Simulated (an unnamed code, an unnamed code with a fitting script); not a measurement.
## K2MgH4 (I4/mmm): volume and stiffness from LDA to RPA

Do cheaper functionals agree with RPA on volume and stiffness of K2MgH4 (I4/mmm)?

Program: the unnamed code. Level of theory: density functionals and EXX+RPA, plane waves. Results are calculated unless marked as measured.

## 1. Starting point

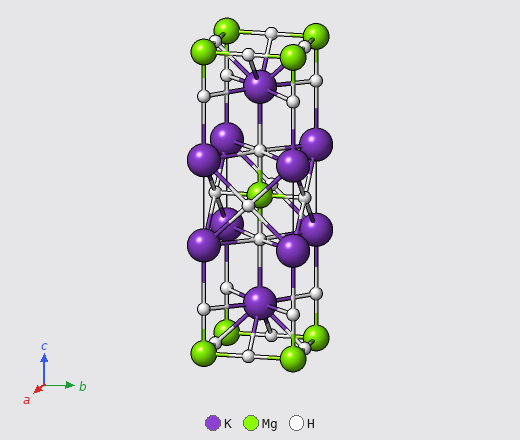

The cell as given, slightly off an axis (potassium purple, magnesium green, hydrogen white). This picture shows the conventional cell, with its axes. Some periodic images of atoms are drawn too.

As a file:

```cif
data_structure
_symmetry_space_group_name_H-M 'I4/mmm'
_symmetry_Int_Tables_number 139
_cell_length_a 4.0361
_cell_length_b 4.0361
_cell_length_c 13.5921
_cell_angle_alpha 90.000
_cell_angle_beta 90.000
_cell_angle_gamma 90.000
_cell_volume 221.42
loop_
_atom_site_label
_atom_site_type_symbol
_atom_site_symmetry_multiplicity
_atom_site_Wyckoff_symbol
_atom_site_fract_x
_atom_site_fract_y
_atom_site_fract_z
_atom_site_occupancy
K1 K 4 e 0.00000 0.00000 0.35880 1
Mg1 Mg 2 a 0.00000 0.00000 0.00000 1
H1 H 4 e 0.00000 0.00000 0.14706 1
H2 H 4 c 0.00000 0.50000 0.00000 1
```

Geometry: measured (diffraction), cell scaled evenly, ions relaxed with LDA. The runs that relaxed it are not among those shown. The program's search for lower electronic states was switched off, so nothing shows that the state found is the lowest.

## 2. Energy LDA

This step: DFT, LDA, plane waves, PAW.

The input, input.yaml:

```yaml
crystal:
  lattice:
    - [-2.01805, 2.01805, 6.79605]
    - [2.01805, -2.01805, 6.79605]
    - [2.01805, 2.01805, -6.79605]
  atoms:
    - { symbol: K, position: [0.3588048044, 0.3588048044, 0.0] }
    - { symbol: K, position: [0.6411951956, 0.6411951956, 0.0] }
    - { symbol: Mg, position: [0.0, 0.0, 0.0] }
    - { symbol: H, position: [0.1470568827, 0.1470568827, 0.0] }
    - { symbol: H, position: [0.8529431173, 0.8529431173, 0.0] }
    - { symbol: H, position: [0.5, 0.0, 0.5] }
    - { symbol: H, position: [0.0, 0.5, 0.5] }
kpoints:
  mp_grid: { grid: [8, 8, 8] }
hamiltonian:
  xc: lda
  pseudopotentials: { kind: paw, source: dft }
scf:
  occupations: { method: fixed }
  n_extra_bands: 6
  lower_state_search: "off"
  convergence: { dr2_threshold: 1.0e-09 }
output:
  eigenvalues: true
```

On the command line:

```console
> dft run input.yaml --threads 8 --pin off --max-ram 18432MiB --backend cpu --events-out ev --progress --plain --runs-dir out
```

Numbers of over 12 decimals in the logs are rounded to 6 here.

What it wrote:

```text
basis.fft_grid_basis auto: the FFT boxes are laid along the combinations [[1, 0, 1], [0, 1, 1], [0, 0, 1]] of the cell's own vectors, 4.036, 4.036 and 7.371 Å long. The dense box has 40×40×72 points. Along the cell's own vectors, as sized, it would have 72×72×72, 3.24 times as many. Of the 16 symmetry operations that the crystal satisfies within crystal.symmetry.tolerance (time reversal apart; of a slab, those that k [...]
scf.n_extra_bands = 6 over 16 filled bands (N_el = 32.0): the run solves 22 bands
Engine: dft, aarch64-unknown-linux-gnu
Pseudopotentials: kind: paw
Pseudopotential: K, paw, valence charge 9, recommended cutoff 390 eV (normal), K.paw
Pseudopotential: Mg, paw, valence charge 10, recommended cutoff 620 eV (normal), Mg.paw
Pseudopotential: H, paw, valence charge 1, recommended cutoff 800 eV (normal), H.paw
Functional definition: SPW92
  exchange = slater_x
  correlation = pw_c
Crystal: 7 atoms, lattice volume = 110.708 Å³
Basis set: ecut = 800 eV, 5703 PW (Γ), FFT grids on a1+a3, a2+a3, a3
Bands: 22, of which v1, the nominal top of the filled ones, is band 16 counted from 1 (15 counted from 0)
Symmetry: 16 space group operations
Space group: I4/mmm (ITA 139), of the structure as read, at distance tolerance 4.8e-5 Å
k-points: 59 of 512
Non-local potential: K, projectors of the file, l = 0: 2, l = 1: 2, l = 2: 2, l = 3: 1
Non-local potential: Mg, projectors of the file, l = 0: 2, l = 1: 3, l = 2: 1, l = 3: 1
Non-local potential: H, projectors of the file, l = 0: 2, l = 1: 1, l = 2: 1
PAW form: soft (Blöchl's): semilocal exchange-correlation on the pseudo side does not see the compensation charge
PAW frozen core: K, regenerated for the run's functional, and the local potential with it (the file was generated under x = pbe(κ = 0.804, μ = 0.219515), c = pbe(β = 0.066725))
PAW frozen core: Mg, regenerated for the run's functional, and the local potential with it (the file was generated under x = pbe(κ = 0.804, μ = 0.219515), c = pbe(β = 0.066725))
PAW one-centre angular grid: K, 194 points (default); XC on 64 Gauss nodes
PAW one-centre angular grid: Mg, 194 points (default); XC on 64 Gauss nodes
PAW one-centre angular grid: H, 110 points (default); XC on 64 Gauss nodes
Initial density: superposition of atomic densities (chi_scale 0.1, normalization cell, long waves kept (reshape's long-wave potential 0.16 eV rms))
Initial wavefunctions: pseudopotential atomic-orbital guess
Functional: x = slater, c = lda
SCF iter   1: F=—  HF=-4959.579259 eV  |F-HF|=—  |Δ(HF+E_count)|=         —  Δρ=5.08e-2  dr2=3.01e0  ethr=3.10e-3  ⟨swp⟩=4.7  Hψ=5237  notcnv=0  defer=209
preconditioner: auto → Resta (q_TF=auto, 2.218 Å⁻¹)  ε∞=2.3  [insulator: Δε(μ)=4.083 eV  Ē_g=13.648 eV  n_scr=24 (ndim 8)  ℏωp=15.8 eV  f_vac=0.000  ε∞_Penn≈2.3]
SCF iter   2: F=—  HF=-4958.576585 eV  |F-HF|=—  |Δ(HF+E_count)|=    1.00e0  Δρ=1.92e-2  dr2=5.49e-1  ethr=3.10e-3  ⟨swp⟩=2.4  Hψ=2880  notcnv=0  defer=216
SCF iter   3: F=—  HF=-4958.379736 eV  |F-HF|=—  |Δ(HF+E_count)|=   1.97e-1  Δρ=3.57e-3  dr2=1.09e-2  ethr=1.71e-3  ⟨swp⟩=2.1  Hψ=1586  notcnv=0  defer=228
SCF iter   4: F=—  HF=-4958.380427 eV  |F-HF|=—  |Δ(HF+E_count)|=   6.90e-4  Δρ=1.08e-3  dr2=8.58e-4  ethr=3.42e-5  ⟨swp⟩=2.9  Hψ=2294  notcnv=0  defer=233
SCF iter   5: F=—  HF=-4958.380708 eV  |F-HF|=—  |Δ(HF+E_count)|=   2.81e-4  Δρ=1.19e-4  dr2=2.07e-5  ethr=2.68e-6  ⟨swp⟩=2.0  Hψ=2202  notcnv=0  defer=229
SCF iter   6: F=—  HF=-4958.380717 eV  |F-HF|=—  |Δ(HF+E_count)|=   9.32e-6  Δρ=3.71e-5  dr2=1.70e-6  ethr=6.45e-8  ⟨swp⟩=3.0  Hψ=1885  notcnv=0  defer=220
SCF iter   7: F=—  HF=-4958.380796 eV  |F-HF|=—  |Δ(HF+E_count)|=   7.90e-5  Δρ=7.93e-6  dr2=5.92e-8  ethr=5.30e-9  ⟨swp⟩=2.0  Hψ=1853  notcnv=0  defer=124
SCF iter   8: F=—  HF=-4958.380796 eV  |F-HF|=—  |Δ(HF+E_count)|=   5.73e-9  Δρ=1.78e-6  dr2=2.89e-9  ethr=1.85e-10  ⟨swp⟩=2.0  Hψ=1795  notcnv=0  defer=124
SCF iter   9: F=-4958.380796 eV  HF=-4958.380796 eV  |F-HF|=5.09e-11  |Δ(HF+E_count)|=  4.20e-10  Δρ=3.10e-7  dr2=8.06e-11  ethr=3.13e-12  ⟨swp⟩=10.1  Hψ=7318  notcnv=0
SCF 1 converged in 9 iterations: F = -4958.380796 eV  dr2 = 8.06e-11
[...]
SCF converged after 9 iterations
Free energy (F): -4958.380796 eV
Harris-Foulkes:  -4958.380796 eV  (|F-HF|=5.09e-11)
Internal energy: -4958.380796 eV  (E = F + TS)
E sigma→0 (E₀):  -4958.380796 eV
Fermi energy:    2.150811 eV
--- Per-component energies (eV) ---
  E_band       = -597.241211
  E_kinetic    = 722.687307
  E_local      = -3277.316069  (includes V_loc(G=0)·N_el)
  E_nonlocal   = 272.674042
  E_hartree    = 1106.178666
  E_xc         = -326.173468
  E_vxc        = -410.965156  (∫ρ·V_xc dr)
  E_paw        = -1774.188658  (= ΣΔE_a)
  E_vpaw       = -116.678272  (= ΣTr[D̂ρ^β])
  E_aug_tail   = -0.000456  (compensation charges beyond the density's cutoff)
  E_ewald      = -1682.907339
  E_core_change = 0.665180  (= ΣΔE_core)
  E_smearing   = -0.000000  (= −TS)
  E_closure    = 0.000000  (closes the sum)
  Σ components = -4958.380796   (vs F -4958.380796, Δ=0.00e0)
--- Band table (eV; the first three rows and the last of 59) ---
  k-point 0: bands = [... 12 lower, -2.5314, 0.5635, 1.5132, 2.1455, 7.0531, 7.5798, 7.6735, 7.6735, ... 2 higher]
  k-point 1: bands = [... 12 lower, -2.2616, 0.7484, 1.6122, 1.7699, 6.0847, 7.4386, 8.2163, 8.4798, ... 2 higher]
  k-point 2: bands = [... 12 lower, -1.5431, 1.0554, 1.0918, 1.6561, 5.3044, 7.2081, 7.3647, 8.4203, ... 2 higher]
  k-point 58: bands = [... 12 lower, -2.3108, -0.1082, 1.9319, 2.1292, 7.0301, 7.6781, 7.6781, 8.5527, ... 2 higher]
```

Wall time 3 s (8 threads of Arm Neoverse V1, shared host); peak memory 0.85 GiB; 22 s of CPU time.

In the SCF lines HF is the Harris–Foulkes energy and dr2 the Hartree energy of the density residual, in eV; the loop may stop once dr2 is under the threshold and the program's other checks hold. Hψ counts applications of the Hamiltonian.

Total energy -4958.3808 eV.

## 3. Energy HSE06

The screened hybrid is the usual rung above semilocal functionals: a quarter of exact exchange, cut off beyond a few ångström.

This step: DFT, HSE06, plane waves, PAW.

Changes to input.yaml since step 2:

```diff
@@ -14,5 +14,5 @@
 kpoints:
-  mp_grid: { grid: [8, 8, 8] }
+  mp_grid: { grid: [4, 4, 4] }
 hamiltonian:
-  xc: lda
+  xc: hse06
   pseudopotentials: { kind: paw, source: dft }
```

What it wrote:

```text
[...]
davidson cushion auto → on  (no smearing: the cushion is to keep the highest requested band from converging to the state above it; pin scf.eigensolver.cushion to override)
Crystal: 7 atoms, lattice volume = 110.708 Å³
Basis set: ecut = 800 eV, 5703 PW (Γ), FFT grids on a1+a3, a2+a3, a3
Bands: 22, of which v1, the nominal top of the filled ones, is band 16 counted from 1 (15 counted from 0)
Symmetry: 16 space group operations
[...]
k-points: 13 of 64
[...]
Fermi energy:    1.580049 eV
[...]
--- Band table (eV; the first three rows and the last of 13) ---
  k-point 0: bands = [... 12 lower, -3.4111, -0.0467, 0.9767, 1.5800, 7.9101, 8.6024, 8.6024, 8.6152, ... 2 higher]
  k-point 1: bands = [... 12 lower, -2.3380, 0.4245, 0.4730, 1.0794, 6.1471, 8.1324, 8.2638, 9.4288, ... 2 higher]
  k-point 2: bands = [... 12 lower, -0.2860, -0.2856, -0.2222, 0.3815, 6.9568, 7.8219, 7.8599, 7.9113, ... 2 higher]
  k-point 12: bands = [... 12 lower, -3.1881, -0.7146, 1.3788, 1.5694, 7.8769, 8.6218, 8.6218, 9.6352, ... 2 higher]
[key lines of the parts left out:]
Free energy (F): -5066.622322 eV
```

Run time: 32 s. Hardware: 8 threads; peak memory 7.5 GiB; 3.9 min of CPU time.

Total energy -5066.6223 eV.

## 4. Energy HSE06-D3(BJ)

This step: DFT, HSE06 with D3(BJ) dispersion, plane waves, PAW.

Changes to input.yaml since step 3:

```diff
@@ -18,2 +18,3 @@
   pseudopotentials: { kind: paw, source: dft }
+  dispersion: d3bj
 scf:
```

What it wrote:

```text
[...]
Crystal: 7 atoms, lattice volume = 110.708 Å³
Basis set: ecut = 800 eV, 5703 PW (Γ), FFT grids on a1+a3, a2+a3, a3
Bands: 22, of which v1, the nominal top of the filled ones, is band 16 counted from 1 (15 counted from 0)
Symmetry: 16 space group operations
[...]
k-points: 13 of 64
[...]
SCF iter   1: F=—  HF=-5066.824987 eV  |F-HF|=—  |Δ(HF+E_count)|=         —  Δρ=5.77e-2  dr2=3.82e0  ethr=1.00e-1  ⟨swp⟩=8.4  Hψ=1017  notcnv=0
[...]
Fermi energy:    1.580049 eV
[...]
--- Band table (eV; the first three rows and the last of 13) ---
  k-point 0: bands = [... 12 lower, -3.4111, -0.0467, 0.9767, 1.5800, 7.9101, 8.6024, 8.6024, 8.6152, ... 2 higher]
  k-point 1: bands = [... 12 lower, -2.3380, 0.4245, 0.4730, 1.0794, 6.1471, 8.1324, 8.2638, 9.4288, ... 2 higher]
  k-point 2: bands = [... 12 lower, -0.2860, -0.2856, -0.2222, 0.3815, 6.9568, 7.8219, 7.8599, 7.9113, ... 2 higher]
  k-point 12: bands = [... 12 lower, -3.1881, -0.7146, 1.3788, 1.5694, 7.8769, 8.6218, 8.6218, 9.6352, ... 2 higher]
[key lines of the parts left out:]
Free energy (F): -5067.853787 eV
```

Wall time 32 s (8 threads); peak memory 7.5 GiB; 3.9 min of CPU time.

Total energy -5067.8538 eV.

## 5. Energy RPA

The RPA correlation energy is summed at several response cutoffs, since it converges slowly from above.

This step: EXX+RPA on LDA, plane waves, norm-conserving pseudopotentials.

input.yaml, the sections that differ from step 4:

```yaml
hamiltonian:
  xc: lda
  pseudopotentials: { kind: nc, xc_functional: pbe }
scf:
  occupations: { method: fixed }
  lower_state_search: "off"
  convergence: { dr2_threshold: 1.0e-09 }
output:
  rpa_energy:
    ecut_chi_ladder: [132, 154, 176, 198, 220]
    long_wavelength: optical_limit
    n_empty_bands: 290
basis:
  ecutwfc: 1142.878222
  xc_grid: 3
# crystal, kpoints: as in step 4
```

What it wrote:

```text
[...]
Crystal: 7 atoms, lattice volume = 110.708 Å³
Basis set: ecut = 1142.878222 eV, 9677 PW (Γ), exchange–correlation on 270×270×270 points (27 copies of the dense FFT grid, shifted against one another)
Bands: 23, of which v1, the nominal top of the filled ones, is band 16 counted from 1 (15 counted from 0)
Symmetry: 16 space group operations
[...]
k-points: 13 of 64
[...]
SCF iter   1: F=—  HF=-3209.358401 eV  |F-HF|=—  |Δ(HF+E_count)|=         —  Δρ=5.50e-2  dr2=3.24e0  ethr=3.10e-3  ⟨swp⟩=5.3  Hψ=1299  notcnv=0  defer=44
[...]
SCF iter   8: F=-3208.052224 eV  HF=-3208.052224 eV  |F-HF|=4.67e-10  |Δ(HF+E_count)|=   1.26e-9  Δρ=9.30e-7  dr2=8.79e-10  ethr=3.13e-12  ⟨swp⟩=15.6  Hψ=2364  notcnv=0
SCF 1 converged in 8 iterations: F = -3208.052224 eV  dr2 = 8.79e-10
NSCF: frozen V_eff on 13 k-points
EXX+RPA screening: q 1/13 (q-point 5)
EXX+RPA screening: q 2/13 (q-point 4)
EXX+RPA screening: q 3/13 (q-point 7)
EXX+RPA screening: q 4/13 (q-point 10)
EXX+RPA screening: q 5/13 (q-point 2)
EXX+RPA screening: q 6/13
EXX+RPA screening: q 7/13 (q-point 11)
EXX+RPA screening: q 8/13 (q-point 12)
EXX+RPA screening: q 9/13 (q-point 3)
EXX+RPA screening: q 10/13 (q-point 8)
EXX+RPA screening: q 11/13 (q-point 9)
EXX+RPA screening: q 12/13 (q-point 13)
EXX+RPA screening: q 13/13 (q-point 1)
[...]
SCF converged after 8 iterations
Free energy (F): -3208.052224 eV
[...]
Internal energy: -3208.052224 eV  (E = F + TS)
E sigma→0 (E₀):  -3208.052224 eV
Fermi energy:    2.232281 eV
[...]
--- Band table (eV; the first three rows and the last of 13) ---
  k-point 0: bands = [... 12 lower, -2.4577, 0.6537, 1.6051, 2.2323, 7.1339, 7.6786, 7.7843, 7.7843, ... 3 higher]
  k-point 1: bands = [... 12 lower, -1.4633, 1.1502, 1.1863, 1.7489, 5.3789, 7.3091, 7.4510, 8.5266, ... 3 higher]
  k-point 2: bands = [... 12 lower, 0.4293, 0.5004, 0.5006, 1.1017, 6.1808, 7.0632, 7.0790, 7.0993, ... 3 higher]
  k-point 12: bands = [... 12 lower, -2.2341, -0.0205, 2.0182, 2.2159, 7.1337, 7.7886, 7.7886, 8.6602, ... 3 higher]
--- EXX+RPA: 4×4×4 mesh (13 irreducible q, 364/832 k–q pairs), 306 bands' worth read of 311 solved (the sum completed by the states above those read; Γ's head and wings end at those read), 16 occupied, 13 frequency nodes, the response taken to reach 1196.1 eV, pair-density box ratio 4, q→0 included in E_x (Coulomb truncated on the Wigner–Seitz cell) and E_c (k·p head, wings) ---
  smallest occupied→empty transition 3.147e0 eV, smallest direct gap 3.531e0 eV
  indirect gap at most 3.147e0 eV, over 13 k-points of the mesh
  bands read: the sum over 306 bands ends inside a degenerate multiplet in 2 slots, whose members it reads at an even weight; the widest, k=7: bands 306 to 307 (counted from 1) at 1/2 each
  E_x                     =      -462.655597 eV
  E_xc[n_v+n_c], E_xc[n_v] =      -478.209591, -476.241932 eV (parent functional, the pass's orbitals; any nonlocal part keeps n_c)
  E_c ladder  E_cut^χ (eV)   ⟨N_G⟩      E_cut^sphere (eV)      E_c (eV)
                  132.00      380.0            131.71        -30.815829
                  154.00      479.8            153.87        -32.903008
                  176.00      586.9            175.99        -34.631718
                  198.00      701.0            198.11        -36.079454
                  220.00      822.1            220.33        -37.306621
  E_c(E_cut→∞)            =       -42.610348 ± 0.418310 eV  (E_cut^-3/2 fit over 5 rungs)
  S(q), 6 of 12 wave vectors   |q| (1/Å)       S_0(q)   S_0 (bands read)   S_RPA(q)   (top rung; structure_factors; the frequency nodes sum S_0 to within 7.7e-7)
    ( 0.2500,  0.2500, -0.2500)    0.23113     0.010990           0.010830   0.006150
    ( 0.0000,  0.2500,  0.0000)    0.40598     0.032653           0.032162   0.018878
    ( 0.5000,  0.5000, -0.5000)    0.46227     0.041440           0.040797   0.024082
    ( 0.2500,  0.5000, -0.5000)    0.52122     0.051620           0.050805   0.030644
    ( 0.0000,  0.0000,  0.2500)    0.55039     0.056870           0.055963   0.033936
    ( 0.0000, -0.5000,  0.2500)    0.59696     0.065614           0.064544   0.039653
  core–valence xc dropped  : E_EXX =     -3192.498231 eV   E_EXX+RPA =     -3235.108579 eV
  core–valence xc semilocal: E_EXX =     -3194.465890 eV   E_EXX+RPA =     -3237.076238 eV
```

The job ended after 8.2 min (8 threads; peak memory 3.8 GiB).

This step gave:

```
exact exchange energy  : -462.6556 eV
RPA correlation energy : -42.61 eV
```

Extrapolated from these cutoffs, the correlation energy is -6.09 eV per atom (fit error 0.06); such a limit moves with the range of cutoffs.

RPA ladder, by row:

```tsv
response cutoff (eV)	mean plane waves	sphere-equivalent cutoff (eV)	correlation energy (eV)
132	380	131.7	-30.82
154	479.8	153.9	-32.9
176	586.9	176	-34.63
198	701	198.1	-36.08
220	822.1	220.3	-37.31
```

(Part 1 of 2 ends here.)

[Paths, hosts, dates, memory and timing lines, banners, echoed tables and standing remarks are left out of the program output.]

[Logs are printed without paths, hosts, clocks, repeated set-up lines and the standing remarks that a program may print on its own settings, such as how far it seeks lower states.]

[Runs of the session that timed out or met a known fault of the program may be left out.]

[Hosts, paths, dates, database ids (printed as entryN), source tags and the programs' standing remarks are cut or masked in the printed files.]
